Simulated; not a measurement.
Geometry relaxation of GaAs

System: GaAs (F-43m, 2 atoms in the cell).
Method: DFT, LDA, plane waves, PAW, no spin polarisation.

The structure derives from a Materials Project entry. Some settings of this run were made unusual or wrong on purpose. Figures and captions count atoms from 1; the log counts them from 0 in places.

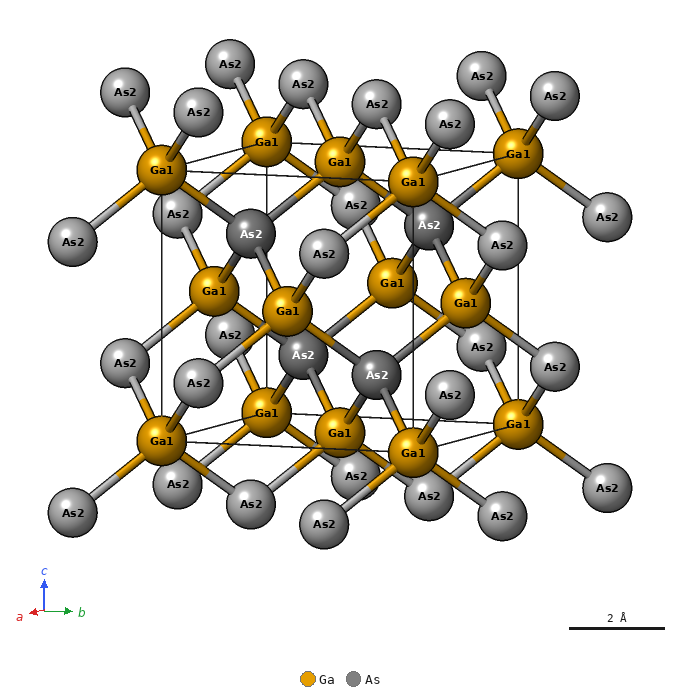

Fig. 1: The structure as given in the input (ball-and-stick view of the cell 4 times as large as that of the calculation, set on its symmetry axes, seen slightly off an axis; neighbours outside the cell are drawn fainter; atoms are numbered from 1 in the order of the input). Near neighbours in the crystal (not all of them lie inside the picture): Ga has 4 As at 2.49 Å; As has 4 Ga at 2.49 Å.

Input file
```yaml
crystal:
  lattice:
    - [0.0, 2.87509105, 2.87509105]
    - [2.87509105, 0.0, 2.87509105]
    - [2.87509105, 2.87509105, 0.0]
  atoms:
    - { symbol: Ga, position: [0.0, 0.0, 0.0] }
    - { symbol: As, position: [0.75, 0.75, 0.75] }
basis:
  ecutwfc: 420
kpoints:
  mp_grid: { grid: [12, 12, 12] }
hamiltonian:
  xc: lda
scf:
  occupations: { method: fermi_dirac, width: 1.0 }
  max_iter: 50
output:
  forces: true
  eigenvalues: true
  stress: true
relax:
  adjacent_minimum: "off"
  f_tol: 0.005
  max_steps: 80
  cell: { stress_tol: 0.05 }
```

Run on 8 threads of Intel Xeon @ 2.50GHz (Skylake/Cascade Lake), 189 GiB of memory available, shared host.

Command:
```bash
dft run input.yaml --threads 8 --pin off --max-ram 20480MiB --backend cpu --events-out ev --progress --plain --runs-dir out
```

What the program printed
```
The last accepted step is kept in [file] (removed where the run ends without a failure and the disk answers)
band count auto-derived: 26 (N_el = 28.0; filled up to band 14; 18 by the electrons, moments and atoms)
Engine: dft, x86_64-unknown-linux-gnu
Pseudopotentials: kind: paw
Pseudopotential: Ga, paw, valence charge 13, recommended cutoff 420 eV (normal), Ga.paw
Pseudopotential: As, paw, valence charge 15, recommended cutoff 420 eV (normal), As.paw
Functional definition: SPW92
  exchange = slater_x
  correlation = pw_c
Crystal: 2 atoms, lattice volume = 47.532 Å³
Basis set: ecut = 420 eV, 941 PW (Γ)
Bands: 26, of which v1, the nominal top of the filled ones, is band 14 counted from 1 (13 counted from 0)
Symmetry: 24 space group operations
Space group: F-43m (ITA 216), of the structure as read, at distance tolerance 3.6e-5 Å
k-points: 72 of 1728 (time reversal used)
Non-local potential: Ga, projectors of the file, l = 0: 2, l = 1: 2, l = 2: 3, l = 3: 1
Non-local potential: As, projectors of the file, l = 0: 2, l = 1: 2, l = 2: 3, l = 3: 1
PAW form: soft (Blöchl's): semilocal exchange-correlation on the pseudo side does not see the compensation charge
PAW frozen core: Ga, regenerated for the run's functional, and the local potential with it (the file was generated under x = pbe(κ = 0.804, μ = 0.2195149727645171), c = pbe(β = 0.06672455060314922))
PAW frozen core: As, regenerated for the run's functional, and the local potential with it (the file was generated under x = pbe(κ = 0.804, μ = 0.2195149727645171), c = pbe(β = 0.06672455060314922))
PAW one-centre angular grid: Ga, 590 points (default); XC on 64 Gauss nodes
PAW one-centre angular grid: As, 590 points (default); XC on 64 Gauss nodes
Initial density: superposition of atomic densities (neutral atoms: chi_scale 0, normalization atom), corrected by the library's trained network
Initial wavefunctions: pseudopotential atomic-orbital guess
Functional: x = slater, c = lda
SCF iter   1: F=—  HF=-8482.114552 eV  |F-HF|=—  |Δ(HF+E_count)|=         —  Δρ=1.11e-2  dr2=6.66e-2  ethr=1.77e-3  ⟨swp⟩=5.4  Hψ=8326  notcnv=0
preconditioner: auto → Kerker (q_TF=auto, 2.498 Å⁻¹)  [metal: Δε(μ)=0.676 eV  Ē_g=21.306 eV  σ=1.000 eV  W_gap=0.17  n_scr=14 (ndim 8)  ℏωp=22.9 eV  f_vac=0.105  D(μ)=0.68/eV (n_scr^D=0)]
SCF iter   2: F=—  HF=-8482.102134 eV  |F-HF|=—  |Δ(HF+E_count)|=   1.24e-2  Δρ=7.19e-3  dr2=2.52e-2  ethr=2.38e-4  ⟨swp⟩=1.0  Hψ=2448  notcnv=0
SCF iter   3: F=—  HF=-8482.099065 eV  |F-HF|=—  |Δ(HF+E_count)|=   3.07e-3  Δρ=3.18e-3  dr2=3.87e-3  ethr=9.01e-5  ⟨swp⟩=2.0  Hψ=2232  notcnv=0
SCF iter   4: F=—  HF=-8482.096020 eV  |F-HF|=—  |Δ(HF+E_count)|=   3.04e-3  Δρ=1.24e-3  dr2=8.54e-4  ethr=1.38e-5  ⟨swp⟩=2.3  Hψ=2479  notcnv=0
SCF iter   5: F=—  HF=-8482.096062 eV  |F-HF|=—  |Δ(HF+E_count)|=   4.22e-5  Δρ=4.68e-4  dr2=1.60e-4  ethr=3.05e-6  ⟨swp⟩=2.0  Hψ=2232  notcnv=0
SCF iter   6: F=—  HF=-8482.096047 eV  |F-HF|=—  |Δ(HF+E_count)|=   1.51e-5  Δρ=1.44e-4  dr2=1.46e-5  ethr=5.72e-7  ⟨swp⟩=2.0  Hψ=2885  notcnv=0
SCF iter   7: F=—  HF=-8482.096042 eV  |F-HF|=—  |Δ(HF+E_count)|=   4.69e-6  Δρ=1.80e-4  dr2=8.73e-6  ethr=5.21e-8  ⟨swp⟩=2.0  Hψ=2901  notcnv=0
SCF iter   8: F=—  HF=-8482.096037 eV  |F-HF|=—  |Δ(HF+E_count)|=   5.49e-6  Δρ=2.23e-5  dr2=1.90e-7  ethr=3.12e-8  ⟨swp⟩=2.0  Hψ=2750  notcnv=0
SCF iter   9: F=-8482.096037 eV  HF=-8482.096037 eV  |F-HF|=1.51e-8  |Δ(HF+E_count)|=   8.71e-8  Δρ=6.58e-6  dr2=1.40e-8  ethr=3.57e-10  ⟨swp⟩=5.1  Hψ=7803  notcnv=0
SCF 1 converged in 9 iterations: F = -8482.096037 eV  dr2 = 1.40e-8
  greatest PAW one-centre occupation: 0.999 electrons in one spin orbital (limit 2), on the As atom at site 1 (counted from 0), in its partial waves of l = 2
relax step   1: F+E_penalty+E_count = -8482.09603677 eV  Δ(F+E_penalty+E_count) = +0.000e0 eV  max|allowed force component| = 2.400e-17 eV/Å  Δτ_max = 0.0000 Å  P = +0.128 GPa  Ω = 47.532 Å³  (9 SCF iters, dr2 threshold 1.00e-7 eV, accepted)
Crystal: 2 atoms, lattice volume = 47.616 Å³
Initial density: handed on by an earlier stage of this run
Initial wavefunctions: those handed on with the density
iter 1 solved again at ethr=1.03e-8 eV; its pass at ethr=3.10e-3 eV (dr2=2.90e-6 eV) is discarded
SCF iter   1: F=—  HF=-8482.096070 eV  |F-HF|=—  |Δ(HF+E_count)|=         —  Δρ=7.31e-5  dr2=2.82e-6  ethr=1.03e-8  ⟨swp⟩=2.0  Hψ=8908  notcnv=0
preconditioner: auto → Kerker (q_TF=auto, 2.497 Å⁻¹)  [metal: Δε(μ)=0.778 eV  Ē_g=21.255 eV  σ=1.000 eV  W_gap=0.19  n_scr=14 (ndim 8)  ℏωp=22.8 eV  f_vac=0.063  D(μ)=0.66/eV (n_scr^D=0)]
SCF iter   2: F=—  HF=-8482.096069 eV  |F-HF|=—  |Δ(HF+E_count)|=   4.65e-7  Δρ=4.77e-5  dr2=1.34e-6  ethr=1.01e-8  ⟨swp⟩=1.0  Hψ=1872  notcnv=0
SCF iter   3: F=—  HF=-8482.096069 eV  |F-HF|=—  |Δ(HF+E_count)|=   3.25e-7  Δρ=1.12e-5  dr2=7.95e-8  ethr=4.78e-9  ⟨swp⟩=1.9  Hψ=2477  notcnv=0
SCF iter   4: F=-8482.096069 eV  HF=-8482.096069 eV  |F-HF|=9.65e-9  |Δ(HF+E_count)|=   3.24e-8  Δρ=6.98e-6  dr2=3.62e-8  ethr=1.45e-10  ⟨swp⟩=4.1  Hψ=5541  notcnv=0
SCF 2 converged in 4 iterations: F = -8482.096069 eV  dr2 = 3.62e-8
relax step   2: F+E_penalty+E_count = -8482.09606896 eV  Δ(F+E_penalty+E_count) = -3.219e-5 eV  max|allowed force component| = 1.106e-17 eV/Å  Δτ_max = 0.0000 Å  P = +0.049 GPa  Ω = 47.616 Å³  energy of the carried Pulay correction = -1.413e-5 eV  (4 SCF iters, dr2 threshold 4.07e-8 eV, accepted)
Initial wavefunctions: pseudopotential atomic-orbital guess (no wavefunctions were taken with the density)
iter 1 solved again at ethr=1.35e-6 eV; its pass at ethr=3.10e-3 eV (dr2=3.78e-4 eV) is discarded
SCF iter   1: F=—  HF=-8482.096085 eV  |F-HF|=—  |Δ(HF+E_count)|=         —  Δρ=6.89e-6  dr2=3.55e-8  ethr=1.35e-6  ⟨swp⟩=2.2  Hψ=12046  notcnv=0
eigensolver tolerance schedule: the retry pair's looser diagonalisation over-reported the residual by 10644.42 of it (diagonalisation noise at an unbounded share of the residual, at the tolerance the schedule requests for it); recorded, not acted on — ethr = c·dr2/N_el stays at c = 1.0e-1
preconditioner: auto → Kerker (q_TF=auto, 2.497 Å⁻¹)  [metal: Δε(μ)=0.779 eV  Ē_g=21.255 eV  σ=1.000 eV  W_gap=0.19  n_scr=14 (ndim 8)  ℏωp=22.8 eV  f_vac=0.061  D(μ)=0.66/eV (n_scr^D=0)]
SCF iter   2: F=—  HF=-8482.096083 eV  |F-HF|=—  |Δ(HF+E_count)|=   2.03e-6  Δρ=4.97e-6  dr2=1.70e-8  ethr=1.27e-10  ⟨swp⟩=2.2  Hψ=3119  notcnv=0
SCF iter   3: F=—  HF=-8482.096083 eV  |F-HF|=—  |Δ(HF+E_count)|=   1.91e-9  Δρ=2.87e-6  dr2=7.61e-9  ethr=6.09e-11  ⟨swp⟩=2.0  Hψ=2232  notcnv=0
SCF iter   4: F=—  HF=-8482.096083 eV  |F-HF|=—  |Δ(HF+E_count)|=  5.46e-11  Δρ=8.19e-7  dr2=3.11e-10  ethr=2.72e-11  ⟨swp⟩=2.9  Hψ=2726  notcnv=0
SCF iter   5: F=—  HF=-8482.096083 eV  |F-HF|=—  |Δ(HF+E_count)|=  1.09e-11  Δρ=1.81e-7  dr2=1.54e-11  ethr=1.00e-12  ⟨swp⟩=4.8  Hψ=8575  notcnv=0
SCF iter   6: F=-8482.096083 eV  HF=-8482.096083 eV  |F-HF|=1.09e-11  |Δ(HF+E_count)|=  1.82e-11  Δρ=6.31e-8  dr2=2.13e-12  ethr=1.00e-12  ⟨swp⟩=5.0  Hψ=6737  notcnv=0
SCF 3 converged in 6 iterations: F = -8482.096083 eV  dr2 = 2.13e-12
relax step   3: F+E_penalty+E_count = -8482.09608251 eV  Δ(F+E_penalty+E_count) = -1.355e-5 eV  max|allowed force component| = 9.686e-18 eV/Å  Δτ_max = 0.0000 Å  P = +0.049 GPa  Ω = 47.616 Å³  stress off target by 4.90e-2 GPa  SCF on the basis re-selected at this cell (its energy is not comparable with the rows above)  (6 SCF iters)
```

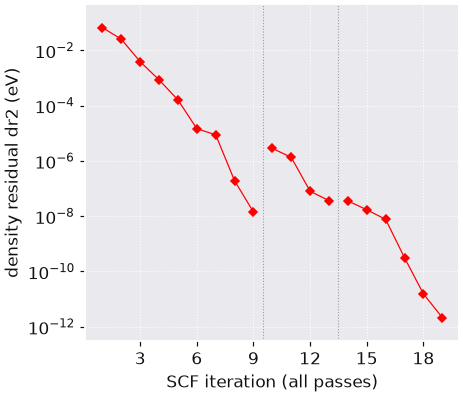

Fig. 2: Convergence of the self-consistent field: density residual dr2 against the SCF iteration. The dotted lines part the SCF passes of the relaxation: geometry steps, rejected trials and re-solves on a re-selected basis. The passes take 9, 4 and 6 iterations.

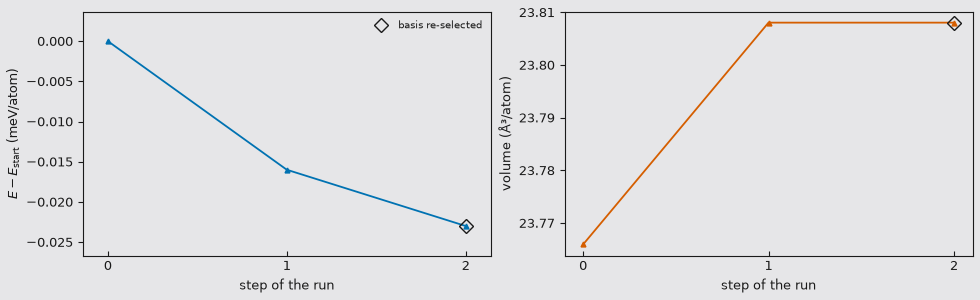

Fig. 3: Progress of the relaxation, step by step (the first geometry is step 0 here and step 1 in the log). No atom moves by more than 0.005 Å relative to the cell. Cell: a = b = c 5.750 → 5.754 Å (+0.1 %). Volume +0.2 %. The space group stays F-43m (No. 216). The energy falls by next to nothing (0.0 meV per atom) in 1 geometry step. All forces vanish by symmetry, so only the cell relaxes. The pressure goes from 0.13 to 0.05 GPa. A last SCF at the same geometry on a re-selected plane-wave basis shifts the energy by next to nothing (0.0 meV per atom).

```
basis re-selected at this cell: Δ(F+E_penalty+E_count) = -1.355e-5 eV, ΔP = +0.000 GPa vs the last step (what re-selecting the basis moved, of the pressure what is left beyond the Pulay correction that the steps carried, after the strain that the cell walked since its last selection, with what the two solves' SCF thresholds leave and, on support functions, any second-order correction that the steps lacked; it is no measure of the basis error at this ecutwfc). This SCF's stress stands 4.90e-2 GPa from its target on what of the cell is left free (relax.cell.stress_tol is 5.00e-2 GPa) and its largest allowed force component is 9.69e-18 eV/Å (relax.f_tol is 5.00e-3 eV/Å): within both
SCF converged after 6 iterations
Free energy (F): -8482.096083 eV
Harris-Foulkes:  -8482.096083 eV  (|F-HF|=1.09e-11)
Internal energy: -8479.681601 eV  (E = F + TS)
E sigma→0 (E₀):  -8480.888842 eV
Entropy (-TS):   -2.414482 eV (-1207.241 meV/atom)
Fermi energy:    7.553293 eV
--- Per-component energies (eV) ---
  E_band       = -341.163811
  E_kinetic    = 219.872280
  E_local      = -3999.580563  (includes V_loc(G=0)·N_el)
  E_nonlocal   = -239.501381
  E_hartree    = 2000.343238
  E_xc         = -147.448374
  E_vxc        = -137.663916  (∫ρ·V_xc dr)
  E_paw        = -3665.289240  (= ΣΔE_a)
  E_vpaw       = -184.976632  (= ΣTr[D̂ρ^β])
  E_aug_tail   = -0.000113  (compensation charges beyond the density's cutoff)
  E_ewald      = -2651.881158
  E_core_change = 3.803710  (= ΣΔE_core)
  E_smearing   = -2.414482  (= −TS)
  E_closure    = 0.000000  (closes the sum)
  Σ components = -8482.096083   (vs F -8482.096083, Δ=0.00e0)
--- Forces (eV/Å), atoms counted from 1 ---
  atom   1  Ga    -0.00000000     0.00000000     0.00000000
  atom   2  As     0.00000000     0.00000000     0.00000000
  max |Σ_I F_I| component: 2.69e-17 eV/Å
--- Stress (GPa, compression-positive) ---
        0.048995       0.000000       0.000000
       -0.000000       0.048995       0.000000
       -0.000000       0.000000       0.048995
  P = ⅓ Tr σ = 0.0490 GPa (0.490 kbar)
--- Band table (eV; the first three rows and the last of 72) ---
  k-point 0: bands = ["-28.2694", "-28.2694", "-28.2694", "-28.2607", "-28.2607", "-7.5837", "-7.5837", "-7.5837", "-7.5140", "-7.5140", "-5.3456", "7.0182", "7.0630", "7.0630", "7.0630", "10.8234", "10.8234", "10.8234", "14.3374", "17.2177", "17.2177", "18.4829", "18.4829", "18.4829", "21.1913", "31.5490"]
  k-point 1: bands = ["-28.2693", "-28.2693", "-28.2693", "-28.2607", "-28.2607", "-7.5890", "-7.5823", "-7.5823", "-7.5141", "-7.5141", "-5.2704", "5.7117", "6.9611", "6.9611", "8.0519", "10.9174", "10.9780", "10.9780", "14.8019", "16.6764", "16.6764", "18.0753", "19.3244", "19.3244", "21.9049", "29.8332"]
  k-point 2: bands = ["-28.2693", "-28.2692", "-28.2692", "-28.2607", "-28.2607", "-7.6029", "-7.5787", "-7.5787", "-7.5142", "-7.5142", "-5.0515", "4.3192", "6.7185", "6.7185", "8.3964", "11.3297", "11.3297", "11.5370", "15.7058", "16.1372", "16.1372", "17.6977", "20.8104", "20.8104", "23.4293", "27.5600"]
  k-point 71: bands = ["-28.2691", "-28.2688", "-28.2680", "-28.2608", "-28.2603", "-7.6711", "-7.5575", "-7.5458", "-7.5233", "-7.5108", "-3.0662", "0.6668", "3.7896", "3.9859", "11.3879", "11.7262", "12.2821", "13.0730", "17.6038", "18.9659", "19.9893", "20.4886", "23.5527", "24.4032", "24.4450", "24.9645"]
--- Relaxed structure (2 steps of the walk, 2 accepted, 1 SCFs on fresh bases) ---
  F+E_penalty+E_count = -8482.09608251 eV   max|allowed force component| = 9.686e-18 eV/Å   (the final SCF, on the basis selected at the relaxed cell)
  cell:  # Å, volume = 47.6160 Å³
    - [1.070028126908074e-33, 2.876787528688709, 2.876787528688709]
    - [2.876787528688709, 1.681472770855545e-33, 2.876787528688709]
    - [2.876787528688709, 2.876787528688709, 1.4267041692107653e-33]
  atoms:
    - { symbol: Ga, position: [3.2376927325037718e-34, -3.014403578537994e-34, -3.2376927325037718e-34] }
    - { symbol: As, position: [0.75, 0.75, 0.75] }
```

Trajectory as extended XYZ (Å, eV, eV/Å), 3 frames, from step=1 to step=3
```
2
Lattice="0.0000 2.8751 2.8751 2.8751 0.0000 2.8751 2.8751 2.8751 0.0000" Properties=species:S:1:pos:R:3:forces:R:3 step=1 energy=-8482.09604 pressure_GPa=0.13
Ga    0.0000    0.0000    0.0000    0.0000   0.0000   0.0000
As    4.3126    4.3126    4.3126    0.0000   0.0000   0.0000
2
Lattice="0.0000 2.8768 2.8768 2.8768 0.0000 2.8768 2.8768 2.8768 0.0000" Properties=species:S:1:pos:R:3:forces:R:3 step=2 energy=-8482.09607 pressure_GPa=0.05
Ga    0.0000    0.0000    0.0000    0.0000   0.0000   0.0000
As    4.3152    4.3152    4.3152    0.0000   0.0000   0.0000
2
Lattice="0.0000 2.8768 2.8768 2.8768 0.0000 2.8768 2.8768 2.8768 0.0000" Properties=species:S:1:pos:R:3:forces:R:3 step=3 energy=-8482.09608 pressure_GPa=0.05
Ga    0.0000    0.0000    0.0000    0.0000   0.0000   0.0000
As    4.3152    4.3152    4.3152    0.0000   0.0000   0.0000
```

Outcome

- outcome: converged
- space group (tolerance 0.01 Å): F-43m (216)
- electrons treated: 28
- free energy: −8482.0961 eV
- Fermi energy: 7.553 eV
- gap on the k-point mesh: none (metallic)
- pressure: 0.05 GPa
- final volume: 47.62 Å³
- largest force (length of the vector) at the end: under 0.001 eV/Å
- final cell: a = 4.068 Å, b = 4.068 Å, c = 4.068 Å, α = 60.00°, β = 60.00°, γ = 60.00°
- wall time: 10 s (CPU time 61 s)
- peak memory: 0.53 GiB

What went wrong

A setting was made wrong on purpose: a smearing of electronvolts (`scf.occupations`). So wide a smearing fills empty bands and washes out gaps and moments. The program still converged, but the numbers can't be taken as results for the intended system.
